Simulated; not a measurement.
**NbAl3 (I4/mmm): relaxation for a chemical potential**

Wanted: NbAl3 (I4/mmm) at rest, in the settings of the defect cells.

Program: an electronic-structure code. Level of theory: plane-wave PAW DFT, r2SCAN; relaxation of a reference phase for chemical potentials; PAW set soft_1. Results are calculated unless marked as measured.

### Step 1. Starting point

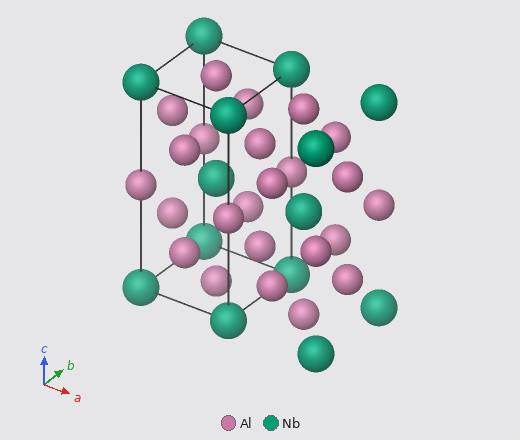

Start, viewed from a free direction; aluminium pink, niobium teal. 2×1×1 cells are drawn. This picture shows the conventional cell, with its axes. Some periodic images of atoms are drawn too.

### Step 2. Reference phase

Cell and atoms are relaxed together, until forces and stress fall under their thresholds.

Contents of r2scan/input.yaml:

```yaml
crystal:
  lattice:
    - [-1.9169829, 1.9169829, 4.2924504]
    - [1.9169829, -1.9169829, 4.2924504]
    - [1.9169829, 1.9169829, -4.2924504]
  atoms:
    - { symbol: Al, position: [0.5, 0.5, 0.0] }
    - { symbol: Al, position: [0.75, 0.25, 0.5] }
    - { symbol: Al, position: [0.25, 0.75, 0.5] }
    - { symbol: Nb, position: [0.0, 0.0, 0.0] }
basis:
  ecutwfc: 500
  xc_grid: 2
hamiltonian:
  xc: r2scan
  pseudopotentials: { kind: paw, paw: { folder: soft_1 } }
kpoints:
  mp_grid: { grid: [14, 14, 14] }
scf:
  occupations: { method: fermi_dirac, width: 0.05 }
  max_iter: 150
output:
  forces: true
  stress: true
relax:
  f_tol: 0.01
  max_steps: 60
  cell: {}
checkpoint:
  write: "../r2scan.run"
  compress: false
  write_wavefunctions: false
  write_every: 100000
```

Started as:

```console
$ dft run input.yaml --threads 4 --pin off --max-ram 6594MiB --backend cpu --events-out ev --progress --plain --runs-dir out
```

Numbers of over 12 decimals in the logs are rounded to 6 here.

Output:

```text
[... repeated set-up lines and file paths are left out, and long positions are rounded to six places ...]
Engine: dft, aarch64-unknown-linux-gnu
Pseudopotentials: kind: paw
Pseudopotential: Al, paw, valence charge 3, recommended cutoff 500 eV (meta_gga), soft_1/Al.paw
Pseudopotential: Nb, paw, valence charge 13, recommended cutoff 500 eV (meta_gga), soft_1/Nb.paw
Functional definition: r2SCAN
  parameter k0 = 0.174
  parameter k1 = 0.065
  parameter a1 = 4.9479
  exchange = r2scan_x(k0 = k0, k1 = k1, a1 = a1)
  correlation = r2scan_c
Crystal: 4 atoms, lattice volume = 63.096 Å³
Basis set: ecut = 500 eV, 1579 PW (Γ), exchange–correlation on 80×80×80 points (8 copies of the dense FFT grid, shifted against one another)
Bands: 15, of which v1, the nominal top of the filled ones, is band 11 counted from 1 (10 counted from 0)
Symmetry: 16 space group operations
Space group: I4/mmm (ITA 139), of the structure as read, at distance tolerance 4.0e-5 Å
k-points: 244 of 2744
Non-local potential: Al, projectors of the file, l = 0: 2, l = 1: 2, l = 2: 1
Non-local potential: Nb, projectors of the file, l = 0: 3, l = 1: 2, l = 2: 2, l = 3: 1
PAW form: soft (Blöchl's): semilocal exchange-correlation on the pseudo side does not see the compensation charge
PAW frozen core: Al, regenerated for the run's functional (the file was generated under x = pbe(κ = 0.804, μ = 0.219515), c = pbe(β = 0.066725))
PAW frozen core: Nb, regenerated for the run's functional (the file was generated under x = pbe(κ = 0.804, μ = 0.219515), c = pbe(β = 0.066725))
PAW one-centre angular grid: Al, 302 points (default); XC on 160 Gauss nodes
PAW one-centre angular grid: Nb, 590 points (default); XC on 160 Gauss nodes
Initial density: superposition of atomic densities (chi_scale 0.1, normalization cell, long waves kept (reshape's long-wave potential 0.00 eV rms))
Initial wavefunctions: pseudopotential atomic-orbital guess
Functional: x = r2scan, c = r2scan; τ floored in thin density (d = 2e-4 eV/Å³)
SCF iter   1: F=—  HF=-6187.365105 eV  |F-HF|=—  |Δ(HF+E_count)|=         —  Δρ=5.72e-2  dr2=3.13e0  dr2_τ=1.02e-1  ethr=3.10e-3  ⟨swp⟩=6.0  Hψ=21514  notcnv=0
preconditioner: auto → Kerker (q_TF=auto, 2.289 Å⁻¹)  [metal: Δε(μ)=0.010 eV  Ē_g=6.581 eV  σ=0.050 eV  W_gap=0.05  n_scr=10 (ndim 8)  ℏωp=17.5 eV  f_vac=0.000  D(μ)=0.73/eV (n_scr^D=0)]
SCF iter   2: F=—  HF=-6186.857847 eV  |F-HF|=—  |Δ(HF+E_count)|=   5.07e-1  Δρ=2.65e-2  dr2=4.27e-1  dr2_τ=6.72e-2  ethr=3.10e-3  ⟨swp⟩=2.3  Hψ=9111  notcnv=0
SCF iter   3: F=—  HF=-6186.836827 eV  |F-HF|=—  |Δ(HF+E_count)|=   2.10e-2  Δρ=1.16e-2  dr2=8.98e-2  dr2_τ=1.26e-3  ethr=1.94e-3  ⟨swp⟩=2.6  Hψ=6285  notcnv=0
SCF iter   4: F=—  HF=-6186.824369 eV  |F-HF|=—  |Δ(HF+E_count)|=   1.25e-2  Δρ=2.20e-3  dr2=4.42e-3  dr2_τ=3.28e-4  ethr=4.08e-4  ⟨swp⟩=2.6  Hψ=6131  notcnv=0
SCF iter   5: F=—  HF=-6186.823576 eV  |F-HF|=—  |Δ(HF+E_count)|=   7.92e-4  Δρ=2.72e-4  dr2=6.47e-5  dr2_τ=6.92e-6  ethr=2.01e-5  ⟨swp⟩=2.7  Hψ=6156  notcnv=0
SCF iter   6: F=—  HF=-6186.823574 eV  |F-HF|=—  |Δ(HF+E_count)|=   2.55e-6  Δρ=4.50e-5  dr2=8.56e-7  dr2_τ=6.20e-8  ethr=2.94e-7  ⟨swp⟩=2.4  Hψ=5594  notcnv=0
SCF iter   7: F=-6186.823574 eV  HF=-6186.823574 eV  |F-HF|=1.32e-8  |Δ(HF+E_count)|=   5.66e-7  Δρ=7.59e-6  dr2=3.54e-8  dr2_τ=1.81e-9  ethr=4.55e-10  ⟨swp⟩=4.1  Hψ=12548  notcnv=0
SCF 1 converged in 7 iterations: F = -6186.823574 eV  dr2 = 3.54e-8
  greatest PAW one-centre occupation: 1.000 electrons in one spin orbital (limit 2), on the Nb atom at site 3 (counted from 0), in its partial waves of l = 0
relax step   1: F+E_penalty+E_count = -6186.82357428 eV  Δ(F+E_penalty+E_count) = +0.000e0 eV  max|allowed force component| = 1.908e-17 eV/Å  Δτ_max = 0.0000 Å  P = -0.158 GPa  Ω = 63.096 Å³  (7 SCF iters, dr2 threshold 1.00e-7 eV, accepted)
[... the SCF cycles and remarks between the steps are left out from here to the last step ...]
relax step   2: F+E_penalty+E_count = -6186.82357128 eV  Δ(F+E_penalty+E_count) = +3.002e-6 eV  max|allowed force component| = 1.648e-17 eV/Å  Δτ_max = 0.0000 Å  P = +0.163 GPa  Ω = 62.942 Å³  energy of the carried Pulay correction = +2.676e-5 eV  (5 SCF iters, dr2 threshold 2.36e-7 eV, rejected (line search))
relax step   3: F+E_penalty+E_count = -6186.82365195 eV  Δ(F+E_penalty+E_count) = -7.767e-5 eV  max|allowed force component| = 1.388e-17 eV/Å  Δτ_max = 0.0000 Å  P = -0.005 GPa  Ω = 63.022 Å³  energy of the carried Pulay correction = +1.283e-5 eV  (8 SCF iters, accepted)
Initial wavefunctions: pseudopotential atomic-orbital guess (no wavefunctions were taken with the density)
iter 1 solved again at ethr=2.40e-8 eV; its pass at ethr=3.10e-3 eV (dr2=5.29e-6 eV) is discarded
SCF iter   1: F=—  HF=-6186.823640 eV  |F-HF|=—  |Δ(HF+E_count)|=         —  Δρ=2.09e-6  dr2=2.92e-10  dr2_τ=3.29e-9  ethr=2.40e-8  ⟨swp⟩=3.3  Hψ=32329  notcnv=0
eigensolver tolerance schedule: the retry pair's looser diagonalisation over-reported the residual by 18111.87 of it (diagonalisation noise at 0.16 of the residual, at the tolerance the schedule requests for it); [...]
SCF iter   2: F=—  HF=-6186.823639 eV  |F-HF|=—  |Δ(HF+E_count)|=   5.38e-7  Δρ=1.09e-6  dr2=7.60e-11  dr2_τ=1.14e-10  ethr=1.33e-12  ⟨swp⟩=2.7  Hψ=7056  notcnv=0
SCF iter   3: F=-6186.823639 eV  HF=-6186.823639 eV  |F-HF|=9.09e-13  |Δ(HF+E_count)|=  1.65e-10  Δρ=7.54e-8  dr2=1.31e-12  dr2_τ=5.53e-13  ethr=1.00e-12  ⟨swp⟩=4.0  Hψ=12638  notcnv=0
SCF 4 converged in 3 iterations: F = -6186.823639 eV  dr2 = 1.31e-12
relax step   4: F+E_penalty+E_count = -6186.82363936 eV  Δ(F+E_penalty+E_count) = +1.259e-5 eV  max|allowed force component| = 1.388e-17 eV/Å  Δτ_max = 0.0000 Å  P = -0.005 GPa  Ω = 63.022 Å³  stress off target by 6.62e-3 GPa  SCF on the basis re-selected at this cell (its energy is not comparable with the rows above)  (3 SCF iters)
basis re-selected at this cell: Δ(F+E_penalty+E_count) = +1.259e-5 eV, ΔP = -0.000 GPa vs the last step (what re-selecting the basis moved, of the pressure what is left beyond the Pulay correction that the steps carried, after the strain that the cell walked [...]
SCF converged after 3 iterations
Free energy (F): -6186.823639 eV
Harris-Foulkes:  -6186.823639 eV  (|F-HF|=9.09e-13)
Internal energy: -6186.819398 eV  (E = F + TS)
E sigma→0 (E₀):  -6186.821518 eV
Entropy (-TS):   -0.004242 eV (-1.060 meV/atom)
Fermi energy:    11.358508 eV
--- Per-component energies (eV) ---
  E_band       = -108.099257
  E_kinetic    = 443.522847
  E_local      = -1061.904332  (includes V_loc(G=0)·N_el)
  E_nonlocal   = 124.439388
  E_hartree    = 408.421370
  E_xc         = -266.221390
  E_vxc        = -318.382225  (∫ρ·V_xc dr)
  E_paw        = -4524.869702  (= ΣΔE_a)
  E_vpaw       = -130.298881  (= ΣTr[D̂ρ^β])
  E_aug_tail   = 0.000030  (compensation charges beyond the density's cutoff)
  E_vtau       = 17.681216  (kinetic-family band-sum trace: ∫τ·v_τ [+ j·A + Jᵃ·Aᵃ] dr)
  E_ewald      = -1309.834855
  E_core_change = -0.372754  (= ΣΔE_core)
  E_smearing   = -0.004242  (= −TS)
  E_closure    = 0.000000  (closes the sum)
  Σ components = -6186.823639   (vs F -6186.823639, Δ=0.00e0)
--- Forces (eV/Å), atoms counted from 1 ---
  atom   1  Al     0.00000000     0.00000000    -0.00000000
  atom   2  Al     0.00000000     0.00000000     0.00000000
  atom   3  Al    -0.00000000     0.00000000    -0.00000000
  atom   4  Nb    -0.00000000     0.00000000     0.00000000
  max |Σ_I F_I| component: 1.04e-17 eV/Å
--- Stress (GPa, compression-positive) ---
       -0.006622       0.000000      -0.000000
        0.000000      -0.006622       0.000000
       -0.000000       0.000000      -0.000608
  P = ⅓ Tr σ = -0.0046 GPa (-0.046 kbar)
--- Relaxed structure (3 steps of the walk, 2 accepted, 1 SCFs on fresh bases) ---
  F+E_penalty+E_count = -6186.82363936 eV   max|allowed force component| = 1.388e-17 eV/Å   (the final SCF, on the basis selected at the relaxed cell)
  cell:  # Å, volume = 63.0224 Å³
    - [-1.916850, 1.916850, 4.288041]
    - [1.916850, -1.916850, 4.288041]
    - [1.916850, 1.916850, -4.288041]
  atoms:
    - { symbol: Al, position: [0.5, 0.5, 0] }
    - { symbol: Al, position: [0.75, 0.250000, 0.500000] }
    - { symbol: Al, position: [0.250000, 0.75, 0.500000] }
    - { symbol: Nb, position: [0, 0, 0] }
```

Run time: 21 s. Hardware: 4 threads of Arm Neoverse V2, shared host; peak memory 0.59 GiB.

The steps of the relaxation:

```
step  energy less that of the first step (eV)  largest force component (eV/Å)  pressure (GPa)  volume (Å³)
   1                                   0.0000                          0.0000           -0.16        63.10
   2                                   0.0000                          0.0000            0.16        62.94
   3                                  -0.0001                          0.0000            0.00        63.02
  4*                                  -0.0001                          0.0000            0.00        63.02
```

Relaxation steps marked * repeat the geometry before them on a plane-wave basis chosen anew for their cell, so energy and pressure can jump there. Relaxation step 2 was tried and not accepted.

Forces are held to the 16 operations that the run works with; a distortion that breaks them can't arise in this run.

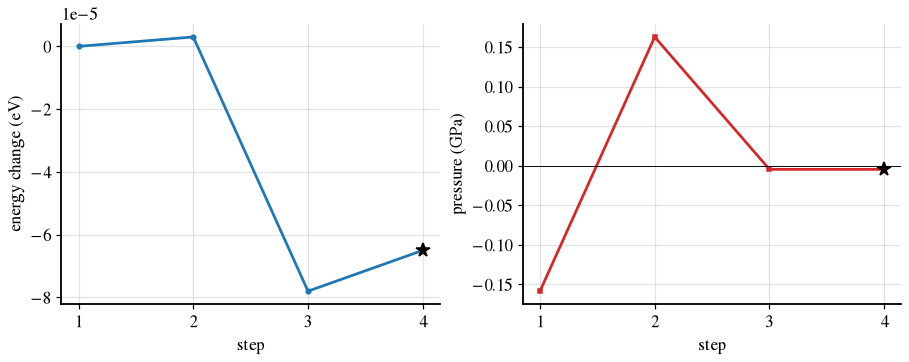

Energy and pressure along the relaxation. Stars mark steps on a basis chosen anew.

| conventional cell, symmetrised | before | after | change |
| --- | --- | --- | --- |
| a (Å) | 3.834 | 3.834 | -0.0 % |
| b (Å) | 3.834 | 3.834 | -0.0 % |
| c (Å) | 8.585 | 8.576 | -0.1 % |
| volume (Å³/atom) | 15.77 | 15.76 | -0.1 % |

Final coordinates:

```xyz
4
Lattice="-1.9168 1.9168 4.2880 1.9168 -1.9168 4.2880 1.9168 1.9168 -4.2880" Properties=species:S:1:pos:R:3 pbc="T T T"
Al    0.0000    0.0000    4.2880
Al    0.0000    1.9168    2.1440
Al    1.9168    0.0000    2.1440
Nb    0.0000    0.0000    0.0000
```

This step gave:

```yaml
energy_per_atom_on_the_program_s_zero: -1546.7054 eV
```

### Step 3. Results

```
formation energy from Al (fcc) and Nb (bcc) : -0.477 eV/atom
volume per atom, start and end              : 15.77 and 15.76 Å³
cell vectors at the end, lengths            : 5.073, 5.073, 5.073 Å
```

What this shows: The cell shrank by 0.1 % in volume. The energy per atom is on the program's own zero and has a meaning only in differences between runs alike.

[Logs are printed without paths, hosts, clocks, repeated set-up lines and the standing remarks that a program may print on its own settings, such as how far it seeks lower states.]

[Elemental Th, Pa, Ac and Ra were run at their measured lattice, without relaxation.]

[Hosts, paths, dates, database ids (printed as entryN), source tags and the programs' standing remarks are cut or masked in the printed files.]
